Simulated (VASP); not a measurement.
# HoTl3: vacancies and antisites compared, part 3 of 6

Aim: formation energies of the vacancies and antisites of HoTl3, in the two limits of its composition. The start is a cell from a database of measured crystal structures.

VASP 6.6.1, plane waves and PAW; the level of theory is named at each step.

Still holding for the runs below: The k-mesh is coarse for a metal.

So far. Step 2 (The host at zero pressure): The start already met the threshold, so nothing moved. Step 3 (The perfect supercell): The host is treated as a metal, as its relaxation found a gap under 0.3 eV or none, and only the neutral defect is run.

## (4) Reference Ho

This step: PBEsol, 4f electrons in the core; plane waves and PAW (Ho_3) (VASP 6.6.1).

System of this step: Ho. It takes space group P6_3/mmc (No. 194, hexagonal). Conventional cell: a = 3.580 Å, b = 3.580 Å, c = 5.621 Å, α = 90.00°, β = 90.00°, γ = 120.00°. Nearest to Ho lie 12 Ho at 3.49 to 3.58 Å.

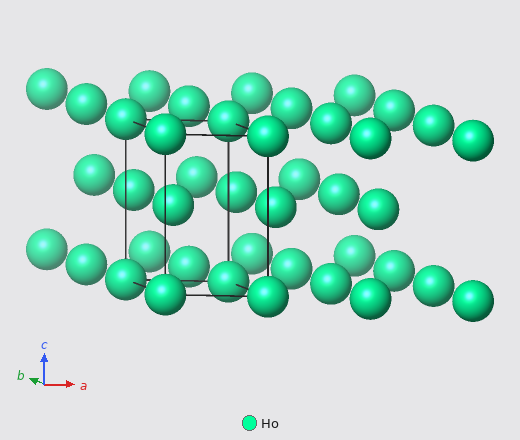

The cell of this step (holmium green). 3×3×1 cells are drawn. Some periodic images of atoms are drawn too.

The reference for Ho is its crystal, relaxed at the cutoff of the large cell.

INCAR

```
SYSTEM = Ho
PREC = Normal
ENCUT = 300
EDIFF = 1E-05
NELM = 120
ISMEAR = 1
SIGMA = 0.1
LREAL = Auto
ALGO = Fast
GGA = PS
NBANDS = 15
LORBIT = 11
LWAVE = .FALSE.
LCHARG = .FALSE.
KPAR = 8
IBRION = 2
NSW = 25
ISIF = 3
EDIFFG = -0.02
POTIM = 0.4
```

POSCAR

```
Ho
1.0
    3.5800000000      0.0000000000      0.0000000000
   -1.7900000000      3.1003709455      0.0000000000
    0.0000000000      0.0000000000      5.6206000000
Ho
2
Direct
    0.0000000000      0.0000000000      0.0000000000
    0.3333333333      0.6666666667      0.5000000000
```

KPOINTS

```
Automatic mesh
0
Gamma
9 9 5
0 0 0
```

The projector-augmented-wave data sets are Ho_3 (PBE family, release 64).

On the command line:

```sh
> mpirun -np 8 vasp_std
```

Log:

```text
[banner, memory and clock lines left out]
running    8 mpi-ranks, on    1 nodes
 distrk:  each k-point on    1 cores,    8 groups
 distr:  one band on    1 cores,    1 groups

 POSCAR found type information on POSCAR Ho
 POSCAR found :  1 types and       2 ions
 [... a notice as in an earlier step ...]

|                                                                             |
|               ----> ADVICE to this user running VASP <----                  |
|                                                                             |
|     You have a (more or less) 'small supercell' and for smaller cells       |
|     it is recommended to use the reciprocal-space projection scheme!        |
|     The real-space optimization is not efficient for small cells and it     |
|     is also less accurate ...                                               |
|     Therefore, set LREAL=.FALSE. in the INCAR file.                         |
|                                                                             |

 [... a notice as in an earlier step ...]

 LDA part: xc-table for (Slater+PW92), standard interpolation
 POSCAR, INCAR and KPOINTS ok, starting setup
 FFT: planning ... GRIDC
 FFT: planning ... GRID_SOFT
 FFT: planning ... GRID
 WAVECAR not read
 entering main loop
       N       E                     dE             d eps       ncg     rms          rms(c)
DAV:   1     0.398758365060E+02    0.39876E+02   -0.65416E+03  1383   0.768E+02
DAV:   2    -0.778922985287E+01   -0.47665E+02   -0.46357E+02  1653   0.319E+02
DAV:   3    -0.982861171389E+01   -0.20394E+01   -0.19592E+01  1852   0.442E+01
DAV:   4    -0.986307802918E+01   -0.34466E-01   -0.34386E-01  1647   0.636E+00
DAV:   5    -0.986378493876E+01   -0.70691E-03   -0.70641E-03  1843   0.971E-01    0.239E+01
RMM:   6    -0.985181596153E+01    0.11969E-01   -0.18183E-02  1301   0.185E+00    0.142E+01
RMM:   7    -0.985653908149E+01   -0.47231E-02   -0.88057E-02  1399   0.272E+00    0.346E-01
RMM:   8    -0.985632488708E+01    0.21419E-03   -0.67125E-03  1428   0.556E-01    0.112E-01
RMM:   9    -0.985618537223E+01    0.13951E-03   -0.11077E-03  1438   0.284E-01    0.301E-02
RMM:  10    -0.985619063263E+01   -0.52604E-05   -0.18468E-04  1144   0.102E-01    0.167E-02
RMM:  11    -0.985619465285E+01   -0.40202E-05   -0.50194E-05   947   0.865E-02
   1 F= -.98561947E+01 E0= -.98567436E+01  d E =-.985619E+01
 curvature:   0.00 expect dE= 0.000E+00 dE for cont linesearch  0.000E+00
 trial: gam= 0.00000 g(F)=  0.238E-46 g(S)=  0.452E-01 ort = 0.000E+00 (trialstep = 0.100E+01)
 search vector abs. value=  0.452E-01
 bond charge predicted
       N       E                     dE             d eps       ncg     rms          rms(c)
DAV:   1    -0.100398853544E+02   -0.18369E+00   -0.29262E+00  1673   0.147E+01    0.226E+00
RMM:   2    -0.992671136306E+01    0.11317E+00   -0.21146E-01  1287   0.576E+00    0.109E+00
RMM:   3    -0.987921638833E+01    0.47495E-01   -0.22509E-01  1337   0.384E+00    0.345E-01
RMM:   4    -0.988101534118E+01   -0.17990E-02   -0.21503E-02  1465   0.117E+00    0.148E-01
RMM:   5    -0.988139072246E+01   -0.37538E-03   -0.32919E-03  1454   0.399E-01    0.288E-02
RMM:   6    -0.988145394642E+01   -0.63224E-04   -0.54358E-04  1361   0.175E-01    0.273E-02
RMM:   7    -0.988146510127E+01   -0.11155E-04   -0.11992E-04  1068   0.131E-01    0.113E-02
RMM:   8    -0.988146839020E+01   -0.32889E-05   -0.34971E-05   870   0.874E-02
   2 F= -.98814684E+01 E0= -.98824181E+01  d E =-.252737E-01
[...]
3 F= -.98817076E+01 E0= -.98826931E+01  d E =-.255129E-01
[...]
4 F= -.98817002E+01 E0= -.98826777E+01  d E =-.255055E-01
[...]
5 F= -.98818849E+01 E0= -.98829521E+01  d E =-.184743E-03
 trial-energy change:   -0.000185  1 .order   -0.000195   -0.000252   -0.000139
 step:   2.2658(harm=  2.2658)  dis= 0.00000  next Energy=    -9.881981 (dE=-0.281E-03)
 bond charge predicted
       N       E                     dE             d eps       ncg     rms          rms(c)
DAV:   1    -0.988243956133E+01   -0.55726E-03   -0.23677E-02  1739   0.122E+00    0.108E-01
RMM:   2    -0.988207445531E+01    0.36511E-03   -0.54705E-04  1422   0.260E-01    0.618E-02
RMM:   3    -0.988192058059E+01    0.15387E-03   -0.24807E-04  1296   0.141E-01    0.313E-02
RMM:   4    -0.988192440039E+01   -0.38198E-05   -0.50043E-05   942   0.101E-01
   6 F= -.98819244E+01 E0= -.98830876E+01  d E =-.224221E-03
 curvature:  -1.12 expect dE=-0.229E-04 dE for cont linesearch -0.386E-05
 trial: gam= 0.00000 g(F)=  0.848E-48 g(S)=  0.204E-04 ort =-0.290E-04 (trialstep = 0.127E+01)
 search vector abs. value=  0.204E-04
 reached required accuracy - stopping structural energy minimisation
```

Run time: 4.2 s. Hardware: 8 MPI ranks of AMD EPYC 9R45, shared host; peak memory 0.91 GiB; 30 s of CPU time.

Parts of OUTCAR (step 4):

```text
  LATTYP: Found a hexagonal cell.
 ALAT       =     3.5800000000
 C/A-ratio  =     1.5700000000

 Subroutine GETGRP returns: Found 24 space group operations
 (whereof 12 operations were pure point group operations)

The static configuration has the point symmetry D_3h.
 The point group associated with its full space group is D_6h.

 Found     36 irreducible k-points:

   k-points           NKPTS =     36   k-points in BZ     NKDIM =     36   number of bands    NBANDS=     15

   dimension x,y,z NGX =    16 NGY =   16 NGZ =   24
   dimension x,y,z NGXF=    32 NGYF=   32 NGZF=   48

   ENCUT  =  300.0 eV  22.05 Ry    4.70 a.u.   5.06  5.06  7.94*2*pi/ulx,y,z

   NELECT =      18.0000    total number of electrons

 E-fermi :   3.1110

 k-point     1 :       0.0000    0.0000    0.0000
  band No.  band energies     occupation
    ...
      4     -20.3091      2.00000
      5     -20.3091      2.00000
      6     -20.2656      2.00000
      7      -2.2954      2.00000
      8       0.7981      2.00000
      9       4.4583     -0.00000
     10       5.0540     -0.00000
     11       5.0540     -0.00000
     12       5.4001      0.00000
     13       5.8023      0.00000
    ...

 k-point     2 :       0.1111    0.0000    0.0000
  band No.  band energies     occupation
    ...
      4     -20.3745      2.00000
      5     -20.3172      2.00000
      6     -20.2796      2.00000
      7      -1.9819      2.00000
      8       1.1022      2.00000
      9       4.0893     -0.00000
     10       4.4096     -0.00000
     11       5.3548      0.00000
     12       5.4367      0.00000
     13       5.8776      0.00000
    ...

  Total       -0.0083886     -0.0083886     -0.0303019      0.0000000      0.0000000      0.0000000
  in kB       -0.2281138     -0.2281138     -0.8240063      0.0000000      0.0000000      0.0000000
  external PRESSURE =      -0.4267446 kB  Pullay stress =       0.0000000 kB

  energy-cutoff  :      300.00
  volume of cell :       58.92
      direct lattice vectors                 reciprocal lattice vectors
     3.509282965  0.000000000 -0.000000000     0.284958497  0.164520865  0.000000000
    -1.754641482  3.039128196  0.000000000     0.000000000  0.329041730  0.000000000
     0.000000000 -0.000000000  5.524374140     0.000000000 -0.000000000  0.181015980

 POSITION                                       TOTAL-FORCE (eV/Angst)
 -----------------------------------------------------------------------------------
      0.00000     -0.00000     -0.00000         0.000000     -0.000000      0.000000
     -0.00000      2.02609      2.76219        -0.000000      0.000000     -0.000000
 -----------------------------------------------------------------------------------
    total drift:                                0.000000     -0.000000     -0.000000

  FREE ENERGIE OF THE ION-ELECTRON SYSTEM (eV)
  ---------------------------------------------------
  free  energy   TOTEN  =        -9.8819244004 eV

  energy  without entropy=       -9.8854138876  energy(sigma->0) =       -9.88308756

 total charge
# of ion       s       p       d       tot
------------------------------------------
    1        0.497   6.462   1.160   8.119
    2        0.497   6.462   1.160   8.119
--------------------------------------------------
tot          0.995  12.924   2.319  16.238

[... 1 part as in an earlier step ...]

[... 7 further parts left out ...]
```

The run keeps the 24 symmetry operations of its start, so it cannot find a distortion of lower symmetry.

The steps of the relaxation:

| step | energy less that of the first step (eV) | largest force (eV/Å) | pressure (GPa) | volume (Å³) |
| --- | --- | --- | --- | --- |
| 1 | 0.0000 | 0.0000 | -2.26 | 62.38 |
| 2 | -0.0253 | 0.0000 | -0.26 | 59.26 |
| 3 | -0.0255 | 0.0000 | -0.01 | 58.93 |
| 4 | -0.0255 | 0.0000 | -0.06 | 59.00 |
| 5 | -0.0257 | 0.0000 | -0.06 | 58.96 |
| 6 | -0.0257 | 0.0000 | -0.04 | 58.92 |

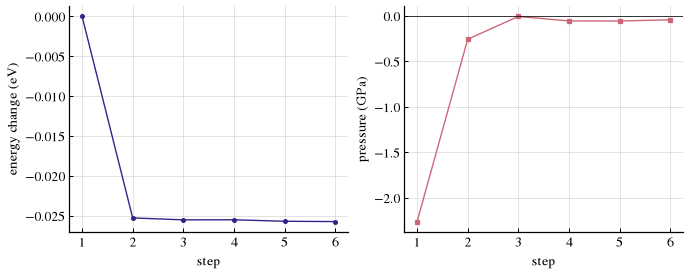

Energy and pressure along the relaxation.

```csv
"conventional cell, symmetrised",before,after,change
a (Å),3.580,3.509,-2.0 %
b (Å),3.580,3.509,-2.0 %
c (Å),5.621,5.524,-1.7 %
volume (Å³/atom),31.19,29.46,-5.6 %
```

Final coordinates:

```xyz
2
Lattice="3.5093 0.0000 0.0000 -1.7546 3.0391 0.0000 0.0000 0.0000 5.5244" Properties=species:S:1:pos:R:3 pbc="T T T"
Ho    0.0000    0.0000    0.0000
Ho    0.0000    2.0261    2.7622
```

Numbers from this step:

- electronic cycles: 36
- electrons: 18
- free energy (TOTEN): -9.882 eV
- energy at zero smearing: -9.883 eV
- Fermi energy: 3.111 eV

The run ended after 6 ionic steps, 0.026 eV below its first step, once forces and stress met EDIFFG = -0.02.

Energy at zero smearing: -9.88309 eV.

## (5) Reference Tl

This step: PBEsol; plane waves and PAW (Tl) (VASP 6.6.1).

System of this step: Tl. It takes space group P6_3/mmc (No. 194, hexagonal). Conventional cell: a = 3.460 Å, b = 3.460 Å, c = 5.533 Å, α = 90.00°, β = 90.00°, γ = 120.00°. Nearest to Tl lie 12 Tl at 3.41 to 3.46 Å.

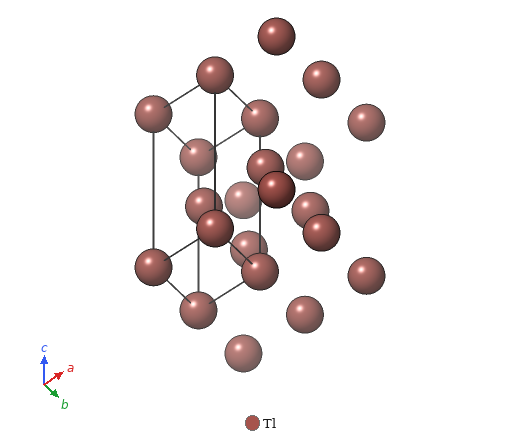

The cell of this step (thallium brown). 2×2×1 cells are drawn. Some periodic images of atoms are drawn too.

The reference for Tl is its crystal, relaxed at the cutoff of the large cell.

Edit INCAR of step 4 so:

```diff
@@ -1,2 +1,2 @@
-SYSTEM = Ho
+SYSTEM = Tl
 PREC = Normal
@@ -10,3 +10,3 @@
 GGA = PS
-NBANDS = 15
+NBANDS = 9
 LORBIT = 11
```

POSCAR

```
Tl
1.0
    3.4600000000      0.0000000000      0.0000000000
   -1.7300000000      2.9964478971      0.0000000000
    0.0000000000      0.0000000000      5.5325400000
Tl
2
Direct
    0.0000000000      0.0000000000      0.0000000000
    0.3333333333      0.6666666667      0.5000000000
```

KPOINTS is that of step 4.

Potentials, in the order of the species: Tl (PBE family, release 64).

On the command line:

```sh
> mpirun -np 8 vasp_std
```

Log:

```text
[banner, memory and clock lines left out]
running    8 mpi-ranks, on    1 nodes
 distrk:  each k-point on    1 cores,    8 groups
 distr:  one band on    1 cores,    1 groups

 POSCAR found type information on POSCAR Tl
 POSCAR found :  1 types and       2 ions
 [... a notice as in an earlier step ...]

 [... a notice as in an earlier step ...]

 [... a notice as in an earlier step ...]

 LDA part: xc-table for (Slater+PW92), standard interpolation
 POSCAR, INCAR and KPOINTS ok, starting setup
 FFT: planning ... GRIDC
 FFT: planning ... GRID_SOFT
 FFT: planning ... GRID
 WAVECAR not read
 entering main loop
       N       E                     dE             d eps       ncg     rms          rms(c)
DAV:   1     0.107890422176E+02    0.10789E+02   -0.12591E+03   648   0.295E+02
DAV:   2    -0.472659569946E+01   -0.15516E+02   -0.14959E+02   880   0.548E+01
DAV:   3    -0.529559169217E+01   -0.56900E+00   -0.56439E+00   866   0.119E+01
DAV:   4    -0.530005900728E+01   -0.44673E-02   -0.44668E-02   801   0.122E+00
DAV:   5    -0.530011245427E+01   -0.53447E-04   -0.53446E-04   779   0.125E-01    0.582E-01
RMM:   6    -0.527982899845E+01    0.20283E-01   -0.33407E-03   648   0.271E-01    0.357E-01
RMM:   7    -0.526762755290E+01    0.12201E-01   -0.12403E-02   649   0.524E-01    0.310E-02
RMM:   8    -0.526787526891E+01   -0.24772E-03   -0.10455E-03   674   0.203E-01    0.169E-02
RMM:   9    -0.526785990398E+01    0.15365E-04   -0.13916E-04   651   0.694E-02    0.553E-03
RMM:  10    -0.526788378849E+01   -0.23885E-04   -0.32281E-05   583   0.385E-02    0.612E-03
RMM:  11    -0.526788405977E+01   -0.27127E-06   -0.43934E-06   398   0.153E-02
   1 F= -.52678841E+01 E0= -.52672632E+01  d E =-.526788E+01
 curvature:   0.00 expect dE= 0.000E+00 dE for cont linesearch  0.000E+00
 trial: gam= 0.00000 g(F)=  0.330E-50 g(S)=  0.174E-02 ort = 0.000E+00 (trialstep = 0.100E+01)
 search vector abs. value=  0.174E-02
 bond charge predicted
       N       E                     dE             d eps       ncg     rms          rms(c)
DAV:   1    -0.526949905382E+01   -0.16153E-02   -0.24789E-02   754   0.828E-01    0.409E-02
RMM:   2    -0.526948361677E+01    0.15437E-04   -0.29582E-04   647   0.101E-01    0.252E-02
RMM:   3    -0.526945848708E+01    0.25130E-04   -0.46940E-05   637   0.429E-02    0.104E-03
RMM:   4    -0.526945925188E+01   -0.76480E-06   -0.74520E-06   405   0.187E-02
   2 F= -.52694593E+01 E0= -.52686740E+01  d E =-.157519E-02
[...]
3 F= -.52736682E+01 E0= -.52730301E+01  d E =-.578412E-02
[...]
4 F= -.52772078E+01 E0= -.52773204E+01  d E =-.932378E-02
[...]
5 F= -.52774798E+01 E0= -.52770775E+01  d E =-.959571E-02
 curvature:  -2.33 expect dE=-0.186E-03 dE for cont linesearch -0.152E-03
 ZBRENT: interpolating
 opt :   8.5412  next Energy=    -5.277586 (dE=-0.970E-02)
 bond charge predicted
       N       E                     dE             d eps       ncg     rms          rms(c)
DAV:   1    -0.527765691880E+01   -0.18033E-03   -0.10136E-02   729   0.525E-01    0.291E-02
RMM:   2    -0.527763869295E+01    0.18226E-04   -0.89526E-05   631   0.603E-02    0.179E-02
RMM:   3    -0.527762242359E+01    0.16269E-04   -0.15527E-05   562   0.239E-02    0.660E-04
RMM:   4    -0.527762261127E+01   -0.18768E-06   -0.20307E-06   360   0.977E-03
   6 F= -.52776226E+01 E0= -.52773862E+01  d E =-.973855E-02
 curvature:  -1.63 expect dE=-0.239E-04 dE for cont linesearch -0.936E-05
 trial: gam=-0.04902 g(F)=  0.268E-49 g(S)=  0.147E-04 ort = 0.100E-03 (trialstep = 0.251E+01)
 search vector abs. value=  0.906E-05
 reached required accuracy - stopping structural energy minimisation
```

The job ended after 3 s (8 MPI ranks; peak memory 0.85 GiB).

OUTCAR, selected parts (step 5):

```text
   k-points           NKPTS =     36   k-points in BZ     NKDIM =     36   number of bands    NBANDS=      9

   ENCUT  =  300.0 eV  22.05 Ry    4.70 a.u.   4.89  4.89  7.81*2*pi/ulx,y,z

   NELECT =       6.0000    total number of electrons

 E-fermi :   4.4228

 k-point     1 :       0.0000    0.0000    0.0000
  band No.  band energies     occupation
      1      -5.6548      2.00000
      2      -1.4387      2.00000
      3       1.3233      2.00000
      4      12.9726      0.00000
      5      12.9726      0.00000
      6      14.0515      0.00000
      7      14.0515      0.00000
      8      14.2932      0.00000
    ...

  Total       -0.0195046     -0.0195046      0.0002358      0.0000000     -0.0000000      0.0000000
  in kB       -0.5478873     -0.5478873      0.0066232      0.0000000     -0.0000000      0.0000000
  external PRESSURE =      -0.3630505 kB  Pullay stress =       0.0000000 kB

 POSITION                                       TOTAL-FORCE (eV/Angst)
 -----------------------------------------------------------------------------------
      3.38507      0.00000      0.00000        -0.000000     -0.000000      0.000000
     -0.00000      1.95437      2.87382         0.000000      0.000000      0.000000
 -----------------------------------------------------------------------------------
    total drift:                                0.000000     -0.000000     -0.000000

  FREE ENERGIE OF THE ION-ELECTRON SYSTEM (eV)
  ---------------------------------------------------
  free  energy   TOTEN  =        -5.2776226113 eV

  energy  without entropy=       -5.2769134325  energy(sigma->0) =       -5.27738622

[... 5 parts as in an earlier step ...]

[... 11 further parts left out ...]
```

The steps of the relaxation:

| step | energy less that of the first step (eV) | largest force (eV/Å) | pressure (GPa) | volume (Å³) |
| --- | --- | --- | --- | --- |
| 1 | 0.0000 | 0.0000 | -0.03 | 57.36 |
| 2 | -0.0016 | 0.0000 | -0.04 | 57.33 |
| 3 | -0.0058 | 0.0000 | -0.08 | 57.23 |
| 4 | -0.0093 | 0.0000 | 0.01 | 56.97 |
| 5 | -0.0096 | 0.0000 | -0.05 | 57.07 |
| 6 | -0.0097 | 0.0000 | -0.04 | 57.04 |

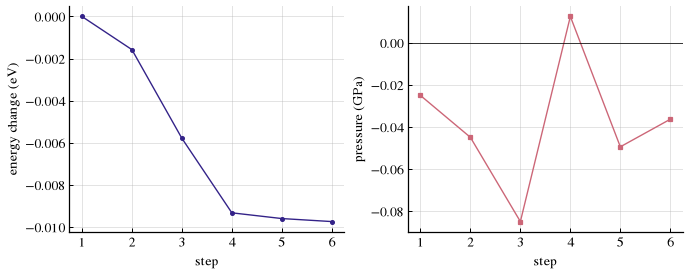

Energy and pressure along the relaxation.

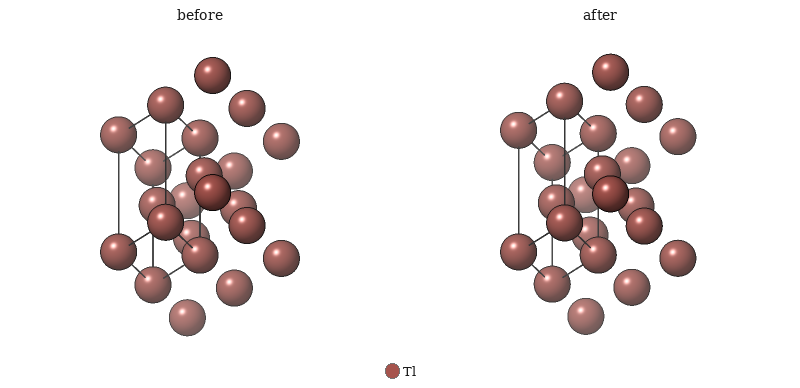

Before and after, at one scale.

```csv
"conventional cell, symmetrised",before,after,change
a (Å),3.460,3.385,-2.2 %
b (Å),3.460,3.385,-2.2 %
c (Å),5.533,5.748,+3.9 %
volume (Å³/atom),28.68,28.52,-0.6 %
```

Final coordinates:

```cif
data_structure
_symmetry_space_group_name_H-M 'P 1'
_symmetry_Int_Tables_number 1
_cell_length_a 3.3851
_cell_length_b 3.3851
_cell_length_c 5.7476
_cell_angle_alpha 90.000
_cell_angle_beta 90.000
_cell_angle_gamma 120.000
_cell_volume 57.04
loop_
_atom_site_label
_atom_site_type_symbol
_atom_site_fract_x
_atom_site_fract_y
_atom_site_fract_z
_atom_site_occupancy
Tl1 Tl 0.00000 0.00000 0.00000 1
Tl2 Tl 0.33333 0.66667 0.50000 1
```

This step gave:

```yaml
electronic_cycles: 32
electrons: 6
free_energy_toten: -5.278 eV
energy_at_zero_smearing: -5.277 eV
fermi_energy: 4.423 eV
```

The run ended after 6 ionic steps, 0.010 eV below its first step, once forces and stress met EDIFFG = -0.02.

Energy at zero smearing: -5.27739 eV.

(Continued in part 4 of 6.)

[Lines on the potential files, build, host, timing and source positions are cut from VASP's logs without a mark.]

[Logs are printed without paths, hosts, clocks, repeated set-up lines and the standing remarks that a program may print on its own settings, such as how far it seeks lower states.]

[Hosts, paths, dates, database ids (printed as entryN), source tags and the programs' standing remarks are cut or masked in the printed files.]

[Runs that stopped without an error message from VASP are left out.]

[In band tables of VASP the shares of atoms and orbitals are scaled to a sum of 1 inside the atoms' spheres.]
